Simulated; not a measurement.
# Lattice dynamics of Li2O (R-3m), part 2 of 3

Wanted: phonon frequencies of Li2O (R-3m) and what follows from them.

DFT PBE, scalar-relativistic, plane waves, PAW.

So far. Step 4 (Relaxing to small forces for the phonons): The largest force component left is 0.64 meV/Å and the pressure is 0.001 GPa, within the tolerances set. The cell now holds 8.25 Å³/atom. Within 0.01 Å the structure now has space group Fm-3m, not the R-3m of the start. The relaxed cell has a = 4.626 Å (conventional setting).

## (5) Zone-centre response

The zone centre comes first: it holds the modes that light can see, as far as symmetry allows. The response to a homogeneous field gives the Born charges and the dielectric tensor.

input.yaml

```yaml
crystal:
  lattice:
    - [1.6354877186, 0.9442492746, 2.6711472054]
    - [-1.6354877186, 0.9442492746, 2.6711472054]
    - [0.0, -1.8884985492, 2.6711472055]
  atoms:
    - { symbol: Li, position: [0.250011705, 0.250011705, 0.250011705] }
    - { symbol: Li, position: [0.749988295, 0.749988295, 0.749988295] }
    - { symbol: O, position: [0.0, 0.0, 0.0] }
kpoints:
  mp_grid: { grid: [8, 8, 8] }
hamiltonian:
  xc: pbe
scf:
  occupations: { method: fixed }
output:
  eigenvalues: true
phonons:
  method: dfpt
  dielectric: true
  rigid_motions: translations
```

On the command line:

```
$ dft run input.yaml --threads 4 --pin off --max-ram 7168MiB --backend cpu --events-out ev --progress --plain --runs-dir out
```

Numbers of over 12 decimals in the logs are rounded to 6 here.

Output:

```text
[...]
Crystal: 3 atoms, lattice volume = 24.750 Å³
Basis set: ecut = 420 eV, 531 PW (Γ), exchange–correlation on 48×48×48 points (8 copies of the dense FFT grid, shifted against one another)
Bands: 10, of which v1, the nominal top of the filled ones, is band 6 counted from 1 (5 counted from 0)
Symmetry: 12 space group operations
k-points: 150 of 512 (irreducible under 2 space group operations, time reversal used)
[...]
SCF iter   1: F=—  HF=-979.862847 eV  |F-HF|=—  |Δ(HF+E_count)|=         —  Δρ=4.86e-4  dr2=9.17e-6  ethr=1.77e-3  ⟨swp⟩=4.0  Hψ=7794  notcnv=0  defer=217
[...]
SCF iter   8: F=-979.862748 eV  HF=-979.862748 eV  |F-HF|=2.25e-11  |Δ(HF+E_count)|=  2.54e-10  Δρ=3.81e-7  dr2=2.98e-11  ethr=1.00e-12  ⟨swp⟩=4.8  Hψ=7848  notcnv=0
SCF 1 converged in 8 iterations: F = -979.862748 eV  dr2 = 2.98e-11
[...]
NSCF: frozen V_eff on 5 k-points
DFPT response loops at Γ: preconditioner auto → none (the input reference at scf.mixing.eps_inf says where Resta's filter doesn't serve); β = 0.50; Broyden in place of MSR1
SCF converged after 8 iterations
Free energy (F): -979.862748 eV
[...]
Internal energy: -979.862748 eV  (E = F + TS)
E sigma→0 (E₀):  -979.862748 eV
Fermi energy:    2.901213 eV
[...]
--- Band table (eV; the first three rows and the last of 150) ---
[...]
--- Phonons (Γ-DFPT): 4 representative perturbations + reference, on 150 of 512 k-points (Σ response iterations 14) ---
  k mesh reduced under 2 symmetry operations, with k and −k counted as one. Each operation leaves every solved perturbation unchanged. A smaller set is not considered because the run solves the response to a homogeneous field
  ASR residual: 4.775e-4 → 0.000e0 eV/Å²; symmetrization residual: 1.277e-4 eV/Å²
  ASR residual per site (eV/Å²): 7.51e-5 7.51e-5 4.77e-4
  Γ frequencies (cm⁻¹): 0.00 0.00 0.00 421.92 422.33 422.33 519.34 519.45 519.45
  ε∞ (high-frequency dielectric tensor):
        2.915859     0.000000     0.000000
        0.000000     2.915859     0.000000
        0.000000     0.000000     2.916194
  ε⁰ (static dielectric tensor: ions relaxed, cell fixed):
        7.831598    -0.000000    -0.000000
       -0.000000     7.831598     0.000000
       -0.000000     0.000000     7.841862
  ε⁰ − ε∞ (ionic part):
        4.915739    -0.000000    -0.000000
       -0.000000     4.915739     0.000000
       -0.000000     0.000000     4.925667
  softest optical mode at Γ: 421.92 cm⁻¹; the repairs (sum rule, projections) moved no ω² at Γ by more than (7.29 cm⁻¹)²
  Born effective charges Z* (e; rows j = field, columns β = displacement):
    site 0:
         0.90523    0.00000   -0.00000
         0.00000    0.90523    0.00000
         0.00000    0.00000    0.90527
    site 1:
         0.90523    0.00000   -0.00000
         0.00000    0.90523    0.00000
         0.00000    0.00000    0.90527
    site 2:
        -1.81045   -0.00000    0.00000
         0.00000   -1.81045   -0.00000
         0.00000   -0.00000   -1.81053
  Z* charge neutrality: 4.370e-6 e pre-enforcement
  k-mesh period / interband length: 26.2 Å / 1.11 Å = 23.52 at k = (0.0000, 0.0000, 0.0000), direct gap 5.235 eV — 14 or more, which is no proof of convergence
  optical modes at Γ without the LO–TO term, one row a degenerate level:
      ω (cm⁻¹)  modes    IR ((D/Å)²/amu)
        421.92      1            10.1756
        422.33      2            20.3494
        519.34      1             0.0000
        519.45      2             0.0000
  optical modes at Γ + LO–TO along q̂ = [1.0000, 0.0000, 0.0000]:
      ω (cm⁻¹)  modes    IR ((D/Å)²/amu)
        421.92      1            10.1756
        422.33      1            10.1747
        519.34      1             0.0000
        519.45      2             0.0000
        692.14      1            10.1747
  optical modes at Γ + LO–TO along q̂ = [0.0000, 1.0000, 0.0000]:
      ω (cm⁻¹)  modes    IR ((D/Å)²/amu)
        421.92      1            10.1756
        422.33      1            10.1747
        519.34      1             0.0000
        519.45      2             0.0000
        692.14      1            10.1747
  optical modes at Γ + LO–TO along q̂ = [0.0000, 0.0000, 1.0000]:
      ω (cm⁻¹)  modes    IR ((D/Å)²/amu)
        422.33      2            20.3494
        519.34      1             0.0000
        519.45      2             0.0000
        691.89      1            10.1756
```

The job ended after 6.3 s (4 threads of Arm Neoverse V1, shared host; peak memory 0.42 GiB; 23 s of CPU time).

This step gave:

| Item | Value |
| --- | --- |
| sum-rule residual before enforcement | 4.77e-4 eV/Å² |
| miss of the charge sum rule | 4.37e-6 e |
| point group | -3m |
| highest optical mode at the zone centre (no LO-TO term) | 519.5 cm⁻¹ |
| lowest optical zone-centre mode | 421.9 cm⁻¹ |
| mean high-frequency dielectric constant | 2.916 |
| largest Born charge (third of the trace) | -1.810 e |
| mean static dielectric constant | 7.835 |
| top of the zone-centre spectrum with the field | 692.1 cm⁻¹ |

Without the LO-TO term. Patterns of degenerate modes are one choice out of their space. The modes at Γ (shares of kinetic energy by element, %):

```csv
mode,frequency (cm⁻¹),symmetry,Li %,O %
1,0.0,acoustic,46,54
2,0.0,acoustic,46,54
3,0.0,acoustic,46,54
4,421.9,T1u,54,46
5,422.3,T1u,54,46
6,422.3,T1u,54,46
7,519.3,T2g,100,0
8,519.5,T2g,100,0
9,519.5,T2g,100,0
```

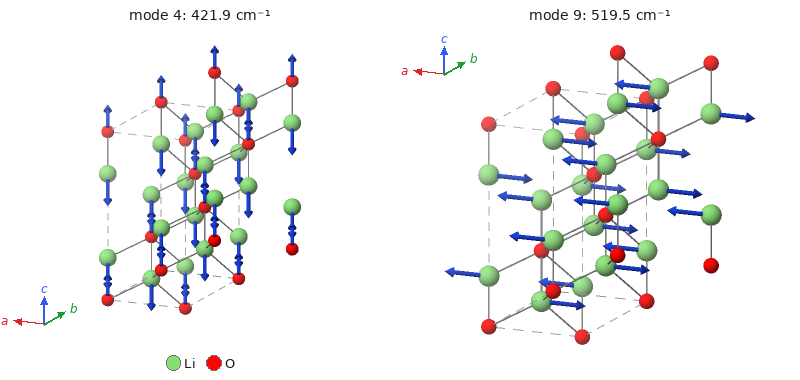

Displacement patterns of modes 4 and 9 at Γ; arrows are exaggerated. 1×2×1 conventional cells are drawn. Some periodic images of atoms are drawn too.

Optical modes at the zone centre, without and with the macroscopic field of the longitudinal modes; each column is sorted by frequency, so a row need not hold one and the same mode. Modes with and without the field, by row:

```csv
rank among optical modes,no field (cm⁻¹),"q along (1, 0, 0) (cm⁻¹)","q along (0, 0, 1) (cm⁻¹)"
1,421.9,421.9,422.3
2,422.3,422.3,422.3
3,422.3,519.3,519.3
4,519.3,519.5,519.5
5,519.5,519.5,519.5
6,519.5,692.1,691.9
```

Born charge (rows field, columns displacement) (e), principal values of the symmetric part by kind of site:

```csv
atom,atoms with these values,low,middle,high,mean
Li1,2,0.91,0.91,0.91,0.91
O3,1,-1.81,-1.81,-1.81,-1.81
```

In full for O3:

```
-1.81  0.00  0.00
 0.00 -1.81  0.00
 0.00  0.00 -1.81
```

High-frequency dielectric tensor:

```
2.92 0.00 0.00
0.00 2.92 0.00
0.00 0.00 2.92
```

Static dielectric tensor (ions relaxed, fixed cell):

```
7.83 0.00 0.00
0.00 7.83 0.00
0.00 0.00 7.84
```

Transverse modes. Lines of the infrared spectrum (strongest = 100):

```csv
position (cm⁻¹),lines merged,relative intensity
422,2,100
519,1,0.0
520,1,0.0
```

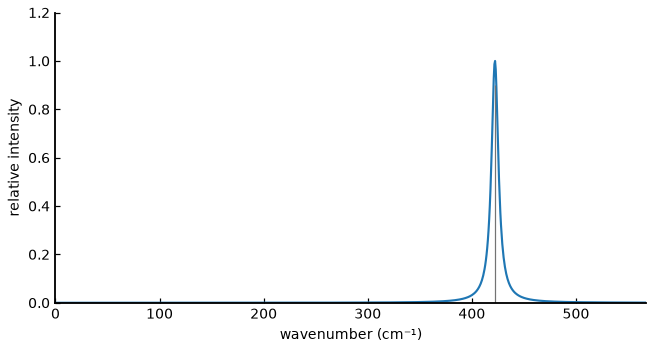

The infrared spectrum, broadened with Lorentzians of width 8 cm⁻¹; bars mark the lines.

Before it was imposed, the acoustic sum rule was missed by 4.8e-4 eV/Å² and the charge sum rule by 4.4e-6 e. Small misses are needed for a sound result but don't prove that mesh and cutoff are converged. The lowest optical mode is real, 422 cm⁻¹.

## (6) Response at finite wavevector

Stability and thermal properties need the whole zone. Linear response on a 4×4×4 q mesh gives force constants as far as a supercell of that size would, and the tensors from the zone-centre run are typed in so that the long-range dipole term is interpolated apart.

input.yaml, the sections that differ from step 5:

```yaml
phonons:
  method: dfpt
  qmesh: [4, 4, 4]
  temperatures: { t_max: 1000, t_step: 50 }
  qpath:
    path:
      - [[0.0, 0.0, 0.0], [0.5, 0.50005078, 5.078e-05], [0.62501269, 0.62507617, 0.25006348]]
      - [[0.75003809, 0.37511427, 0.37507618], [0.0, 0.0, 0.0], [0.50002539, 0.50007618, 0.50005078], [0.75002539, 0.50010157, 0.25007618], [0.5, 0.50005078, 5.078e-05]]
    npoints: 10
  non_analytic_term:
    high_frequency_dielectric_tensor: [[2.9159, 0.0, 0.0], [0.0, 2.9159, 0.0], [0.0, 0.0, 2.9162]]
    born_effective_charges:
      - { species: Li, tensor: [[0.9052, 0.0, 0.0], [0.0, 0.9052, 0.0], [0.0, 0.0, 0.9053]] }
      - { species: Li, tensor: [[0.9052, 0.0, 0.0], [0.0, 0.9052, 0.0], [0.0, 0.0, 0.9053]] }
      - { species: O, tensor: [[-1.8105, 0.0, 0.0], [0.0, -1.8105, 0.0], [0.0, 0.0, -1.8105]] }
    source: "zone-centre run at this cell"
# crystal, kpoints, hamiltonian, scf, output: as in step 5
```

Output:

```text
Warning: phonons: the dynamical matrix that this run interpolates holds no multipole term above the dipole-dipole one, and a site of this crystal is no centre of inversion, so its interpolated transverse optical and acoustic branches and sound speeds can stay off near Gamma, and the density of states and the thermodynamics with them. What a run solves at a wave vector of phonons.qpoints, Gamma apart, where the deck admits one, is free of this, and under fd what a larger phonons.supercell samples
[...]
Crystal: 3 atoms, lattice volume = 24.750 Å³
Basis set: ecut = 420 eV, 531 PW (Γ), exchange–correlation on 48×48×48 points (8 copies of the dense FFT grid, shifted against one another)
Bands: 10, of which v1, the nominal top of the filled ones, is band 6 counted from 1 (5 counted from 0)
Symmetry: 12 space group operations
k-points: 65 of 512
[...]
SCF iter   1: F=—  HF=-979.862837 eV  |F-HF|=—  |Δ(HF+E_count)|=         —  Δρ=4.84e-4  dr2=8.95e-6  ethr=1.77e-3  ⟨swp⟩=4.0  Hψ=3384  notcnv=0  defer=88
[...]
SCF iter   9: F=-979.862748 eV  HF=-979.862748 eV  |F-HF|=3.41e-13  |Δ(HF+E_count)|=  1.22e-11  Δρ=6.56e-8  dr2=8.90e-13  ethr=1.00e-12  ⟨swp⟩=4.9  Hψ=2506  notcnv=0
SCF 1 converged in 9 iterations: F = -979.862748 eV  dr2 = 8.90e-13
[...]
DFPT response loops at q = (0, 0, 0) (fractional): preconditioner auto → none (the input reference at scf.mixing.eps_inf says where Resta's filter doesn't serve); β = 0.50; Broyden in place of MSR1
[...]
SCF converged after 9 iterations
Free energy (F): -979.862748 eV
[...]
Internal energy: -979.862748 eV  (E = F + TS)
E sigma→0 (E₀):  -979.862748 eV
Fermi energy:    2.901217 eV
[...]
--- Band table (eV; the first three rows and the last of 65) ---
[...]
--- Phonons (Γ-DFPT): 4 representative perturbations + reference (Σ response iterations 14) ---
  ASR residual: 1.531e-4 → 0.000e0 eV/Å²; symmetrization residual: 2.271e-6 eV/Å²
  ASR residual per site (eV/Å²): 7.31e-5 7.31e-5 1.53e-4
  Γ frequencies (cm⁻¹): 0.00 0.00 0.00 421.92 422.33 422.33 519.34 519.45 519.45
--- Phonons (arbitrary-q DFPT): 13 irreducible q on the 4×4×4 mesh ---
  q = [0.0000, 0.0000, 0.0000] (star 1, of the zone-centre solve; hermiticity 9.32e-7, symmetrization 1.50e-10): -0.00 -0.00 0.00 421.92 422.33 422.33 519.34 519.45 519.45
  q = [0.0000, 0.0000, 0.2500] (star 6, 6 solved perturbations on 288 of 512 k-point pairs; hermiticity 1.48e-7, symmetrization 3.28e-14): 183.94 183.97 257.83 424.46 424.79 497.12 497.24 519.71 652.07
[...]
q = [0.0000, 0.2500, 0.2500] (star 6, 4 solved perturbations in 1600 linear systems a pass and spin channel, the states on 512 of 512 k-point pairs; hermiticity 1.58e-6, symmetrization 1.28e-9): 173.01 173.11 326.85 396.77 397.01 398.54 547.23 547.29 699.65
[...]
sum rule: each row above includes the acoustic sum rule's correction from the zone centre's row sums; it moved no ω² by more than (1.69 cm⁻¹)²
  mesh force constants: q→R imaginary residual 8.40e-19; ASR residual 1.531e-4 → 0.000e0 eV/Å²; symmetrization residual 1.776e-15 eV/Å²
  interpolated dispersion: 63 rows × 9 modes
  density of states and harmonic sums: on the 24×24×24 q-mesh, interpolated from the force constants of a 4×4×4 supercell (with the dipole–dipole term of supplied tensors)
  largest difference from the sums on the solved wave vectors: F 8.81e-3 eV, S 1.29e-5 and C_V 3.96e-6 eV/K
  zero-point energy: 0.233994 eV/cell   skipped modes (ω ≤ 0): 3   left out of the sums: 2.41e-5 of the cell's modes: C_V's classical limit lies that fraction below 3 k_B per atom; for a crystal, a wire or a layer, F and S can be off by more, and a phonons.interpolated_qmesh denser along its periods is the remedy for the sampling
```

Run time: 86 s. Hardware: 4 threads; peak memory 0.62 GiB; 5.6 min of CPU time.

This step gave:

| Quantity | Value |
| --- | --- |
| sum-rule residual before enforcement | 1.53e-4 eV/Å² |
| lowest frequency on the path | 0 cm⁻¹ |
| highest frequency on the path or at a solved wavevector | 714.4 cm⁻¹ |
| mean frequency | 419.4 cm⁻¹ |
| Debye temperature (second moment) | 819 K |
| logarithmic mean frequency | 394.7 cm⁻¹ |
| lowest mode on the q mesh (acoustic modes at Γ apart) | 173.0 cm⁻¹ |
| zero-point energy per atom | 78 meV |
| heat capacity at 300 K | 17.84 J/(mol atoms K) |
| vibrational entropy at 300 K | 13.08 J/(mol atoms K) |

Frequencies (cm⁻¹) solved at each irreducible wavevector; negative means imaginary. Frequencies by wavevector, by row:

```csv
q in reciprocal lattice units,star,mode 1,mode 2,mode 3,mode 4,mode 5,mode 6,mode 7,mode 8,mode 9
0 0 0,1,0,0,0,421.9,422.3,422.3,519.3,519.5,519.5
0 0 0.25,6,183.9,184,257.8,424.5,424.8,497.1,497.2,519.7,652.1
0 0 -0.5,3,275,275.1,394.3,440.1,440.1,452.7,453,554.7,557.4
0 0.25 0.25,6,173,173.1,326.9,396.8,397,398.5,547.2,547.3,699.6
0 0.25 -0.5,12,275.1,292.7,313.4,369.3,375.4,442.8,536.4,563.6,659.1
0 0.25 -0.25,6,220,284.6,369.2,397,407.2,442.8,477.6,579.8,628.1
0 -0.5 -0.5,3,215.1,260.3,260.6,356.4,356.6,460.1,573.4,573.5,714.4
0.25 0.25 0.25,2,183.9,183.9,257.6,424.8,424.8,497.2,497.2,519.6,651.9
0.25 0.25 -0.5,6,219.9,284.7,369,397,407.4,442.7,477.7,579.8,628
0.25 0.25 -0.25,6,275.3,292.6,313.4,369.5,375.1,442.8,536.5,563.5,659.1
0.25 -0.5 -0.5,6,275.2,292.6,313.1,369.5,375.4,442.7,536.5,563.6,659.1
0.25 -0.5 -0.25,6,233.1,244.4,362.4,409.4,409.6,451,451,625.1,648
-0.5 -0.5 -0.5,1,275,275,393.9,440.2,440.2,453,453,554.7,557.2
```

Interpolated from a 4×4×4 q mesh, with the LO-TO term (at Γ the limit along the path; where Γ stands inside the path, tables give the limit on arrival). Phonon branches along the path, in cm⁻¹:

```csv
point,branch 1,branch 2,branch 3,branch 4,branch 5,branch 6,branch 7,branch 8,branch 9
Γ,0,0,0,422,422,519,520,520,692
X,215,260,261,356,357,460,573,574,714
U,227,311,326,339,396,440,544,574,671
jump to K,227,311,326,339,396,440,544,574,671
Γ,0,0,0,422,422,519,520,520,692
L,275,275,394,440,440,453,453,555,557
W,233,244,362,409,410,451,451,625,648
X,215,260,261,356,357,460,573,574,714
```

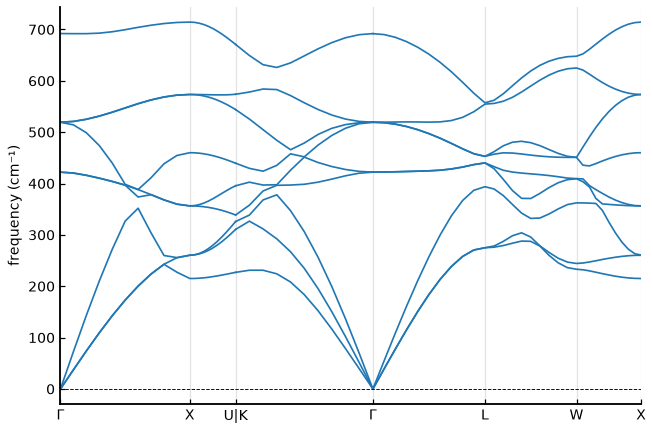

Phonon branches along the path.

The phonon density of states has structure finer than the step of the table below, so its rows give means over 25 cm⁻¹, whole bins alone (the curve runs from 5 to 715 cm⁻¹). Peaks (cm⁻¹: height): 255.0: 0.0222, 405.0: 0.0365, 445.0: 0.0314, 575.0: 0.0208, 645.0: 0.0130.

Tetrahedra on a 24×24×24 mesh, mean over bins of 10 cm-1. Interpolated from a 4×4×4 q mesh. Phonon density of states against wavenumber; means over each step:

```csv
wavenumber (cm⁻¹),phonon density of states (1/cm⁻¹/cell)
25,5.8e-5
50,2.5e-4
75,5.8e-4
100,0.00107
125,0.00176
150,0.00271
175,0.00408
200,0.00626
225,0.0147
250,0.0216
275,0.0204
300,0.0165
325,0.0128
350,0.0186
375,0.0294
400,0.0334
425,0.0245
450,0.0265
475,0.0137
500,0.0134
525,0.0152
550,0.0167
575,0.0181
600,0.0102
625,0.00974
650,0.0120
675,0.0101
700,0.00520
```

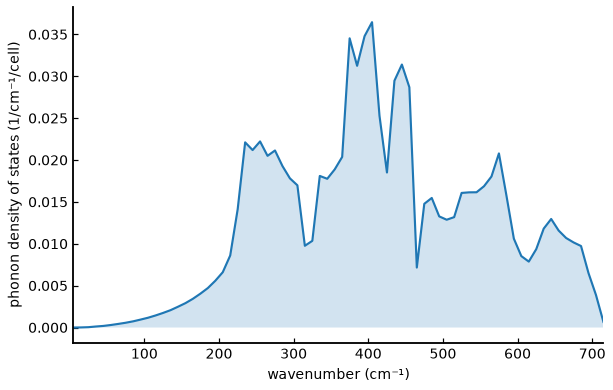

Phonon density of states against wavenumber.

The partial phonon density of states has structure finer than the step of the table below, so its rows give means over 50 cm⁻¹, whole bins alone (the curve runs from -10 to 746 cm⁻¹). Peaks (cm⁻¹: height): Li 237.1: 0.0165, 408.2: 0.0161, 455.8: 0.0172, 574.6: 0.0188, 645.9: 0.0107; O 284.7: 0.00918, 398.7: 0.0209, 441.5: 0.0170.

Phonopy on the run's constants, 21x21x21 mesh, Gaussian sigma 5.4 cm-1. Interpolated from a 4×4×4 q mesh. Table of partial phonon density of states by wavenumber; means over each step; values in 1/cm⁻¹/cell:

```csv
wavenumber (cm⁻¹),Li,O
50,1.4e-4,1.6e-4
100,5.0e-4,5.6e-4
150,0.00135,0.00140
200,0.00420,0.00294
250,0.0149,0.00558
300,0.00869,0.00740
350,0.00817,0.0115
400,0.0138,0.0168
450,0.0140,0.00891
500,0.0132,5.5e-4
550,0.0166,5.8e-4
600,0.0107,8.9e-4
650,0.00939,0.00185
700,0.00433,9.0e-4
```

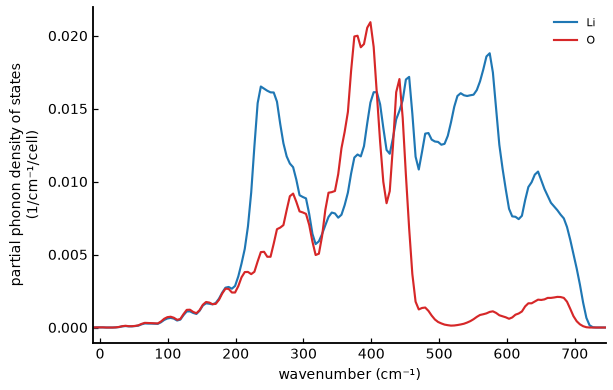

Partial phonon density of states against wavenumber.

Harmonic thermodynamic functions per atom, from the density of states. Interpolated from a 4×4×4 q mesh. Thermodynamic functions, by row:

```csv
T (K),F_vib (meV/atom),S (J/mol-atom/K),C_V (J/mol-atom/K)
0,78,0,0
50,77.98,0.13,0.464
100,77.67,1.318,3.85
200,73.65,6.842,12.69
300,63.29,13.08,17.84
400,46.8,18.61,20.48
500,24.99,23.36,21.93
600,-1.39,27.43,22.78
700,-31.7,30.99,23.32
800,-65.48,34.13,23.69
900,-102.3,36.94,23.94
1000,-141.9,39.47,24.13
```

Harmonic mean-square displacement, third of the trace. Interpolated from a 4×4×4 q mesh. Mean square displacements, by row:

```csv
T (K),Li1 U_eq (Å²),Li2 U_eq (Å²),O3 U_eq (Å²)
0,0.00628,0.00628,0.0032
100,0.00663,0.00663,0.00347
300,0.01014,0.01014,0.00574
600,0.01763,0.01763,0.0103
```

Symmetry leaves 13 wavevectors to solve. The lowest mode among them, the acoustic zeros apart, lies at q = (0, 0.25, 0.25) and is real, 173 cm⁻¹.

(Part 2 of 3 ends here.)

[Logs are printed without paths, hosts, clocks, repeated set-up lines and the standing remarks that a program may print on its own settings, such as how far it seeks lower states.]

[Hosts, paths, dates, database ids (printed as entryN), source tags and the programs' standing remarks are cut or masked in the printed files.]
